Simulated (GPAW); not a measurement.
# Mo on a W site in BW: the Mo L₃ absorption edge

What would an atomic-resolution core-loss or X-ray measurement see at and around this defect? System: Mo on a W site in BW.

Calculated with GPAW 26.7.0; X-ray absorption from dipole matrix elements to empty bands, plane-wave PAW LDA, without spin-orbit coupling.

**1. The structure**

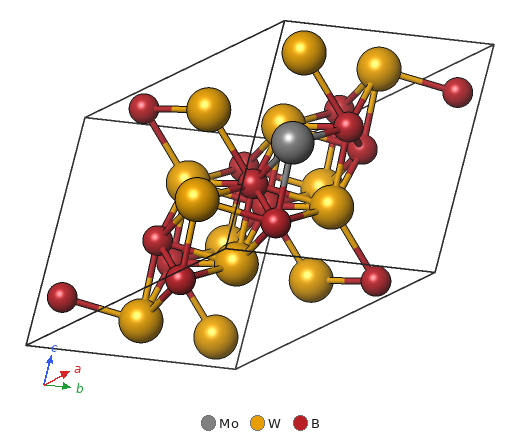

The cell as given, from a free direction (molybdenum grey, tungsten orange, boron red).

The cell holds 28 atoms: 1 Mo, 13 W and 14 B. Cell: a = 7.040 Å, b = 7.075 Å, c = 7.075 Å, α = 73.7°, β = 65.8°, γ = 65.8°. It derives from BW. Mo on a W site, neutral, in a 28-site supercell of BW.

**2. Relaxation**

Bond lengths around the absorber set the edge shape, so the atoms are relaxed before any spectrum.

Contents of relax.py:

```python
import numpy as np
from ase import Atoms
from ase.parallel import parprint, paropen
from gpaw import GPAW, PW, FermiDirac, Mixer, MixerDif, setup_paths
from ase.optimize import BFGS

atoms = Atoms('MoW13B14',
    cell=[[-6.32362424, 0, 3.0951265],
     [-4.74271818, 4.24111568, -3.0951265],
     [-4.74271818, -4.24111568, -3.0951265]],
    scaled_positions=[[0.9642857, 0.2125281, 0.5017576],
     [0.25, 0.3553852, 0.6446148],
     [0.5357143, 0.4982424, 0.7874719],
     [0.1071429, 0.7839567, 0.0731862],
     [0.8214286, 0.6410995, 0.9303291],
     [0.3928571, 0.9268138, 0.2160433],
     [0.6785714, 0.0696709, 0.3589005],
     [0.1785714, 0.3589005, 0.0696709],
     [0.4642857, 0.5017576, 0.2125281],
     [0.75, 0.6446148, 0.3553852],
     [0.3214286, 0.9303291, 0.6410995],
     [0.0357143, 0.7874719, 0.4982424],
     [0.6071429, 0.0731862, 0.7839567],
     [0.8928571, 0.2160433, 0.9268138],
     [0.9642857, 0.9181647, 0.796121],
     [0.25, 0.0610218, 0.9389782],
     [0.5357143, 0.203879, 0.0818353],
     [0.1071429, 0.4895933, 0.3675496],
     [0.8214286, 0.3467361, 0.2246924],
     [0.3928571, 0.6324504, 0.5104067],
     [0.6785714, 0.7753076, 0.6532639],
     [0.1785714, 0.6532639, 0.7753076],
     [0.4642857, 0.796121, 0.9181647],
     [0.75, 0.9389782, 0.0610218],
     [0.3214286, 0.2246924, 0.3467361],
     [0.0357143, 0.0818353, 0.203879],
     [0.6071429, 0.3675496, 0.4895933],
     [0.8928571, 0.5104067, 0.6324504]],
    pbc=True)
atoms.calc = GPAW(legacy_gpaw=True, mode=PW(400), xc='LDA', setups={},
    kpts={'size': (3, 3, 3), 'gamma': True}, occupations=FermiDirac(0.08),
    charge=0, mixer=Mixer(0.1, 5, 50), maxiter=150,
    convergence={'density': 0.0001}, txt='relax.txt')
steps = []
opt = BFGS(atoms, logfile='-')
opt.attach(lambda: steps.append([atoms.get_potential_energy(), float(np.linalg.norm(atoms.get_forces(), axis=1).max())]))
done = opt.run(fmax=0.06, steps=35)
out = dict(done=bool(done), steps=steps, frac=atoms.get_scaled_positions().tolist())
import json
with paropen('out.json', 'w') as f:
    json.dump(out, f)
```

Started as:

```bash
OMP_NUM_THREADS=1 mpirun -n 4 gpaw python relax.py
```

Numbers of over 12 decimals in the logs are rounded to 6 here.

The log of the run:

```text
Input parameters:
  convergence: {density: 0.0001}
  kpts: {gamma: True,
         size: (3, 3, 3)}
  maxiter: 150
  mixer: {backend: pulay,
          beta: 0.1,
          method: separate,
          nmaxold: 5,
          weight: 50}
  mode: {ecut: 400.0,
         name: pw}
  occupations: {fixmagmom: False,
                name: fermi-dirac,
                width: 0.08}

Initialize ...

[... PAW data sets ...]

[...]
1   119     15.03911    0.55827
  1   120     15.43320    0.00560

Fermi level: 14.96321

No gap
No difference between direct/indirect transitions

Forces in eV/Ang:
[...]
26 B     0.01148   -0.00199   -0.00506
 27 B     0.00284    0.00812   -0.00618
Step     Time          Energy          fmax
BFGS:    0 00:54:27     -294.995097        0.095381
BFGS:    1 00:55:24     -294.995915        0.070295
BFGS:    2 00:56:37     -294.997062        0.022888
[key lines of the parts left out:]
Converged after 9 iterations.
Dipole moment: (-0.405142, 0.107791, 0.036906) |e|*Ang
Free energy:   -294.997062
```

Wall time 5.3 min (4 MPI ranks of Arm Neoverse V2, shared host); peak memory 0.55 GiB; 21 min of CPU time.

In 2 steps the energy fell by 3 meV (energies extrapolated to zero smearing) and the largest force to 0.023 eV/Å. Atom 3 (W; the text counts from 1, the script from 0) is among those that moved most, by 0.01 Å.

**3. The field without a hole**

The ground state comes first: it tells whether the system has a gap, which decides how the excited electron is treated.

Contents of scf.py:

```python
import numpy as np
from ase import Atoms
from ase.parallel import parprint, paropen
from gpaw import GPAW, PW, FermiDirac, Mixer, MixerDif, setup_paths
from gpaw.test import gen
setup_paths.insert(0, '.')
gen('Mo', name='nch2p', xcname='LDA', corehole=(2, 1, 0), write_xml=True)
from gpaw.mpi import world
world.barrier()

atoms = Atoms('MoW13B14',
    cell=[[-6.32362424, 0, 3.0951265],
     [-4.74271818, 4.24111568, -3.0951265],
     [-4.74271818, -4.24111568, -3.0951265]],
    scaled_positions=[[0.9642857, 0.2131297, 0.501156],
     [0.2496114, 0.3551176, 0.6449013],
     [0.5362498, 0.4975054, 0.7872849],
     [0.1069116, 0.7838168, 0.0735344],
     [0.8216598, 0.6407514, 0.9304689],
     [0.3923216, 0.9270008, 0.2167803],
     [0.67896, 0.0693845, 0.3591682],
     [0.1786217, 0.3589353, 0.0696193],
     [0.4642857, 0.5018492, 0.2124365],
     [0.7499497, 0.6446664, 0.3553504],
     [0.3219552, 0.9300673, 0.6410087],
     [0.035586, 0.7872989, 0.4979505],
     [0.6066162, 0.073277, 0.7842184],
     [0.8929854, 0.2163352, 0.9269868],
     [0.9642857, 0.9181025, 0.7961832],
     [0.2500299, 0.0612459, 0.9386394],
     [0.535714, 0.2041315, 0.0817232],
     [0.1069847, 0.4897891, 0.3675423],
     [0.8215867, 0.3467434, 0.2244966],
     [0.3928574, 0.6325625, 0.5101542],
     [0.6785415, 0.7756463, 0.6530398],
     [0.1784335, 0.6532131, 0.7755236],
     [0.4642857, 0.7960246, 0.9182612],
     [0.7501379, 0.9387621, 0.0610727],
     [0.3215967, 0.2245057, 0.3466306],
     [0.035733, 0.0818879, 0.2037087],
     [0.6069748, 0.3676551, 0.48978],
     [0.8928384, 0.510577, 0.6323979]],
    pbc=True)
atoms.calc = calc = GPAW(legacy_gpaw=True, mode=PW(400), xc='LDA', setups={0: 'nch2p'},
    kpts={'size': (3, 3, 3), 'gamma': True}, occupations=FermiDirac(0.05),
    charge=0, mixer=Mixer(0.1, 5, 50), maxiter=150,
    convergence={'density': 0.0001}, txt='scf.txt')
energy = atoms.get_potential_energy() + calc.get_reference_energy()
ef = calc.get_fermi_level()
out = dict(energy=energy, fermi=ef, forces=atoms.get_forces().tolist())
parprint(f'all-electron energy {energy:.4f} eV, Fermi level {ef:.4f} eV')
ev = np.array([[calc.get_eigenvalues(k, s) for k in range(len(calc.get_ibz_k_points()))] for s in range(calc.get_number_of_spins())])
out['homo'], out['lumo'], out['counts'] = ev[ev < ef].max(), ev[ev > ef].min(), sorted(set((ev < ef).sum((0, 2)).tolist()))
out['filled'] = (ev[:, 0] < ef).sum(1).tolist()
import json
with paropen('out.json', 'w') as f:
    json.dump(out, f)
```

Started as:

```bash
OMP_NUM_THREADS=1 mpirun -n 4 gpaw python scf.py
```

The log of the run:

```text
Input parameters:
  convergence: {density: 0.0001}
  kpts: {gamma: True,
         size: (3, 3, 3)}
  maxiter: 150
  mixer: {backend: pulay,
          beta: 0.1,
          method: separate,
          nmaxold: 5,
          weight: 50}
  mode: {ecut: 400.0,
         name: pw}
  occupations: {fixmagmom: False,
                name: fermi-dirac,
                width: 0.05}
  setups: {0: nch2p}

Initialize ...

[... PAW data sets ...]

Reference energy: -5820005.793793  # eV

Spin-paired calculation

[... convergence settings ...]
Symmetries present (total): 1
  [... symmetry matrices ...]

27 k-points: 3 x 3 x 3 Monkhorst-Pack grid
14 k-points in the irreducible part of the Brillouin zone
       k-points in crystal coordinates                weights
   0:     0.00000000    0.00000000    0.00000000          1/27
   1:     0.00000000    0.00000000    0.33333333          2/27
   2:     0.00000000    0.33333333   -0.33333333          2/27
   3:     0.00000000    0.33333333    0.00000000          2/27
   4:     0.00000000    0.33333333    0.33333333          2/27
   5:     0.33333333   -0.33333333   -0.33333333          2/27
   6:     0.33333333   -0.33333333    0.00000000          2/27
   7:     0.33333333   -0.33333333    0.33333333          2/27
   8:     0.33333333    0.00000000   -0.33333333          2/27
   9:     0.33333333    0.00000000    0.00000000          2/27
          ...
  13:     0.33333333    0.33333333    0.33333333          2/27

Wave functions: Plane wave expansion
  Cutoff energy: 400.000 eV
  Number of coefficients (min, max): 5254, 5299
  Pulay-stress correction: 0.000000 eV/Ang^3 (de/decut=0.000000)
  Using FFTW library
  Wavefunction extrapolation:
    Improved wavefunction reuse through dual PAW basis

Occupation numbers: Fermi-Dirac:
  width: 0.0500  # eV

Eigensolver
   Davidson(niter=2)

Densities:
  Coarse grid: 35*35*35 grid
  Fine grid: 70*70*70 grid
  Total Charge: 0.000000

Density mixing:
  Method: separate
  Backend: pulay
  Linear mixing parameter: 0.1
  old densities: 5
  Width of damping distribution: 1.1
  Damping of long wavelength oscillations: 50

[... Hamiltonian set-up ...]
Number of atoms: 28
Number of atomic orbitals: 238
Number of bands in calculation: 147
Number of valence electrons: 238
Bands to converge: occupied

... initialized

Initializing position-dependent things.

Density initialized from atomic densities
Creating initial wave functions:
  147 bands from LCAO basis set

                       B B       B
                    MoW     W W      W
                 B       B W    B  W    B

          B    W  B    W B       B
             W      W W     W W
                 B       B B

Atomic positions and initial magnetic moments

Positions:
   0 Mo    -9.485436   -1.221553    0.773782    ( 0.0000,  0.0000,  0.0000)
   1 W     -6.321257   -1.229006   -2.322606    ( 0.0000,  0.0000,  0.0000)
   2 W     -9.484441   -1.228988   -2.316828    ( 0.0000,  0.0000,  0.0000)
   3 W     -4.742244    3.012390   -2.322705    ( 0.0000,  0.0000,  0.0000)
   4 W    -12.647723   -1.228725   -2.319985    ( 0.0000,  0.0000,  0.0000)
   5 W     -7.905526    3.012127   -2.325862    ( 0.0000,  0.0000,  0.0000)
   6 W     -6.325993   -1.229006    0.775042    ( 0.0000,  0.0000,  0.0000)
[...]
25 B     -1.580466   -0.516656   -0.773359    ( 0.0000,  0.0000,  0.0000)
  26 B     -7.904854   -0.517946   -0.775206    ( 0.0000,  0.0000,  0.0000)
  27 B    -11.066782   -0.516657   -0.774204    ( 0.0000,  0.0000,  0.0000)

Unit cell:
           periodic     x           y           z      points  spacing
  1. axis:    yes   -6.323624    0.000000    3.095127    35     0.1728
  2. axis:    yes   -4.742718    4.241116   -3.095127    35     0.1827
  3. axis:    yes   -4.742718   -4.241116   -3.095127    35     0.1827

  Lengths:   7.040457   7.075327   7.075327
  Angles:   73.657213  65.810534  65.810534

Effective grid spacing dv^(1/3) = 0.1892

iter:   1  -308.851137
iter:   2  -301.292557   -0.94  -1.14
iter:   3  -294.909952   -0.30  -1.24
iter:   4  -294.867060   -1.49  -1.62
iter:   5  -294.850602c  -2.25  -1.69
iter:   6  -295.009630   -2.13  -1.80
iter:   7  -294.913717   -1.97  -2.02
iter:   8  -294.911153c  -2.85  -2.47
iter:   9  -294.897708c  -2.56  -2.57
iter:  10  -294.881764c  -3.50  -2.66
iter:  11  -294.883074c  -3.56  -3.08
iter:  12  -294.880428c  -3.86  -3.14
iter:  13  -294.880058c  -4.73  -3.35
iter:  14  -294.879907c  -5.88  -3.71
iter:  15  -294.879886c  -6.01  -3.94
iter:  16  -294.879907c  -6.25  -4.06c
iter:  17  -294.879876c  -5.76  -4.13c
iter:  18  -294.879876c  -7.36  -4.38c
iter:  19  -294.879881c  -7.06  -4.76c
iter:  20  -294.879879c  -8.00c -4.85c

Converged after 20 iterations.

Dipole moment: (-0.404636, 0.108230, 0.038260) |e|*Ang

Energy contributions relative to reference atoms: (reference = -5820005.793793)

Kinetic:       +161.520188
Potential:     -163.555381
External:        +0.000000
XC:            -291.602860
Entropy (-ST):   -0.094988
Local:           -1.194332
SIC:             +0.000000
--------------------------
Free energy:   -294.927373
Extrapolated:  -294.879879

Showing only first 2 kpts
 Kpt  Band  Eigenvalues  Occupancy
  0   117     14.92367    1.36594
  0   118     15.17473    0.02802
  0   119     15.22636    0.01007
  0   120     15.41652    0.00023

  1   117     14.79796    1.92759
  1   118     14.85614    1.78527
  1   119     15.03911    0.35267
  1   120     15.43344    0.00016

Fermi level: 14.96204

No gap
No difference between direct/indirect transitions

Forces in eV/Ang:
  0 Mo   -0.00000   -0.02326    0.00000
  1 W     0.00846   -0.02598   -0.01097
  2 W     0.00907   -0.04259    0.01505
  3 W     0.00676   -0.02491   -0.00873
  4 W    -0.00675   -0.02491    0.00873
  5 W    -0.00908   -0.04259   -0.01505
  6 W    -0.00845   -0.02598    0.01098
[...]
25 B    -0.00081    0.00071    0.00469
 26 B     0.00830   -0.01096   -0.00892
 27 B     0.00081    0.00072   -0.00469
Scalar-relativistic atomic LDA calculation for Mo (Molybdenum, Z=42)
Core hole in 2p state (2p occupation: 6.0)
750 radial gridpoints.
|------------------------------------------------|
|------------------------------------------------|
[... the atom generator's iteration count ...]

Energy contributions:
-------------------------
Kinetic:    +4165.433536
XC:          -119.190488
Potential:  -8089.396636
-------------------------
Total:      -4043.153588

state      eigenvalue         ekin         rmax
-----------------------------------------------
1s^2.0 :  -726.903549   921.819729        0.023
2s^2.0 :  -102.713558   186.491318        0.130
2p^6.0 :   -91.946581   179.776363        0.104
3s^2.0 :   -17.462235    49.159395        0.384
3p^6.0 :   -13.925054    45.538697        0.377
3d^10.0:    -8.133190    40.156221        0.322
4s^2.0 :    -2.366080    11.169755        0.987
4p^6.0 :    -1.418343     8.974676        1.069
4d^5.0 :    -0.144545     3.941302        1.389
5s^1.0 :    -0.158732     1.146001        2.925
5p^0.0 :    -0.042684     0.511028        4.040
-----------------------------------------------
(units: Bohr and Hartree)

Generating PAW setup
Kinetic energy of the core from tauc = 4148.175022423094
Cutoffs:
rc(s)=2.340
rc(p)=2.450
rc(d)=2.450
rc(vbar)=2.340
rc(comp)=2.270
rc(nct)=2.450

Kinetic energy of the core states: 4068.393457
Charge: 0.0
Core electrons: 28.0
Valence electrons: 14.0
Pseudo-core charge: 0.000408
Shape function alpha=1.941
Pseudo-electron charge 7.312429
state    eigenvalue         norm
--------------------------------
4s(2) :    -2.366080     0.495578
5s(1) :    -0.158732     0.977403
4p(6) :    -1.418343     0.336432
5p(0) :    -0.042684     0.983393
4d(5) :    -0.144545     0.664974
*d    :     0.855455
--------------------------------

Diagonalizing with gridspacing h=0.050

state   all-electron     PAW
-------------------------------
4s:      -2.366080    -2.366752
4p:      -1.418343    -1.419647
4d:      -0.144545    -0.146057
*f:                    0.066505
-------------------------------
all-electron energy -5820300.6737 eV, Fermi level 14.9620 eV
```

It took 3 min on 4 MPI ranks; peak memory 0.5 GiB.

The mesh shows no gap, so the system is treated as a metal and the core electron is put at the Fermi level (neutral cell).

**4. Reference energy of the cell**

The photon energy needs a difference of total energies, so the cell and mesh of the coming hole run are first run without a hole.

scf.py, as its differences from that of step 3:

```diff
@@ -44,3 +44,3 @@
 atoms.calc = calc = GPAW(legacy_gpaw=True, mode=PW(400), xc='LDA', setups={0: 'nch2p'},
-    kpts={'size': (3, 3, 3), 'gamma': True}, occupations=FermiDirac(0.05),
+    kpts={'size': (4, 4, 4), 'gamma': True}, occupations=FermiDirac(0.1),
     charge=0, mixer=Mixer(0.1, 5, 50), maxiter=150,
```

The log of the run:

```text
Input parameters:
  convergence: {density: 0.0001}
  kpts: {gamma: True,
         size: (4, 4, 4)}
  maxiter: 150
  mixer: {backend: pulay,
          beta: 0.1,
          method: separate,
          nmaxold: 5,
          weight: 50}
  mode: {ecut: 400.0,
         name: pw}
  occupations: {fixmagmom: False,
                name: fermi-dirac,
                width: 0.1}
  setups: {0: nch2p}

Initialize ...

[...]
5s(1) :    -0.158732     0.977403
4p(6) :    -1.418343     0.336432
5p(0) :    -0.042684     0.983393
4d(5) :    -0.144545     0.664974
*d    :     0.855455
--------------------------------

Diagonalizing with gridspacing h=0.050

state   all-electron     PAW
-------------------------------
4s:      -2.366080    -2.366752
4p:      -1.418343    -1.419647
4d:      -0.144545    -0.146057
*f:                    0.066505
-------------------------------
all-electron energy -5820300.5350 eV, Fermi level 14.9367 eV
[key lines of the parts left out:]
Converged after 20 iterations.
Dipole moment: (-0.402276, 0.108048, 0.033467) |e|*Ang
Free energy:   -294.946081
Fermi level: 14.93672
```

Run time: 6.6 min. Hardware: 4 MPI ranks; peak memory 0.63 GiB; 26 min of CPU time.

Reference energy: -5820300.535 eV with the cores included.

[end of part 1 of 3]

[Banner, clock and machine lines of the logs are left out without a mark of their own.]

[Logs are printed without paths, hosts, clocks, repeated set-up lines and the standing remarks that a program may print on its own settings, such as how far it seeks lower states.]

[Hosts, paths, dates, database ids (printed as entryN), source tags and the programs' standing remarks are cut or masked in the printed files.]

[Lists of maxima count a maximum above −3 eV only where it reaches 4 % of the highest in the window and stands out from its surroundings by 2 % of it (1.5 % where it reaches 55 %); shoulders and weaker maxima are passed over, and of the rest the first, up to two pre-edge ones and the few strongest are named.]
